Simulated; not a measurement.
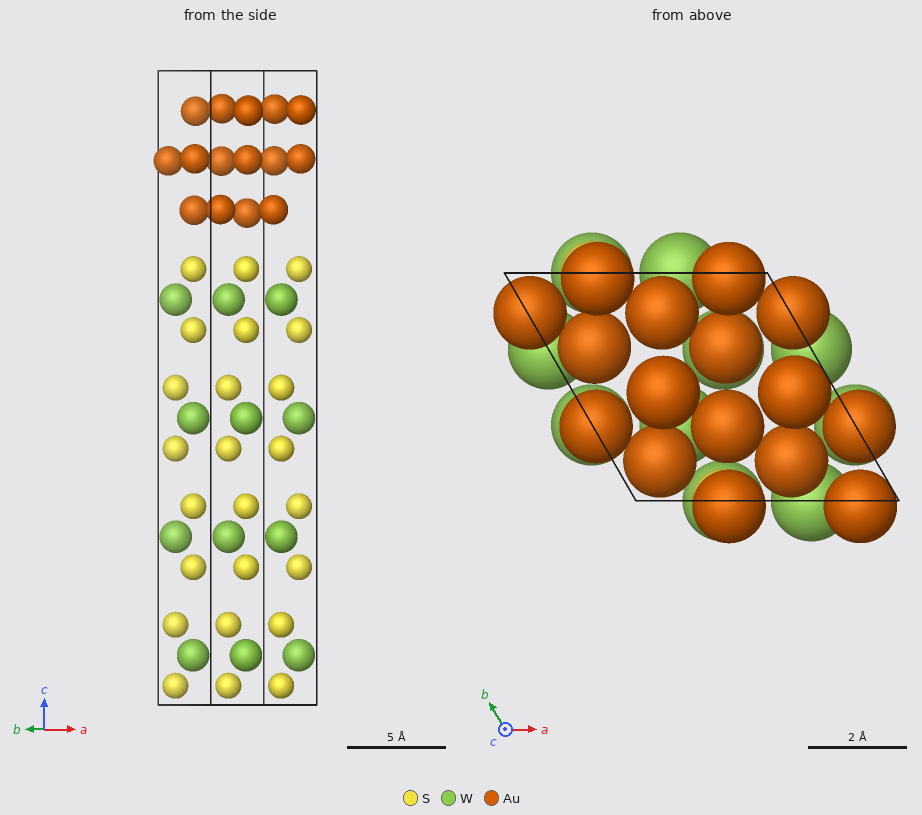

A spheres-only picture of a periodic stack of two materials, seen from the side and from above; the box is the simulation cell in a reduced setting, and 1×1 cells are drawn in the plane (a layer on the cell's face shows at both ends).

> What is joined to what, and on which faces?

WS2 (0 0 1) (P6_3/mmc, 36 atoms) and Au (1 1 1) (Fm-3m, 12 atoms).

> Give the in-plane cell and the period of the stack.

The in-plane vectors are 5.42 and 5.42 Å long, those of WS2, to which Au is strained; the stack repeats after 32.5 Å.

The atoms and the stacking vector were relaxed with DFT LDA, scalar-relativistic, plane waves, PAW, the in-plane cell held. The two parents, named as they started, are listed structures, not always the stable forms, and thin layers can change their stacking on relaxation.

Cost: the LDA cell relaxation behind this (48 atoms in its input) took 44 min (wall time) on 8 threads of Intel Xeon Platinum 8259CL (Skylake/Cascade Lake), with a peak memory of 13 GiB. The host was shared, and the program was a development build.
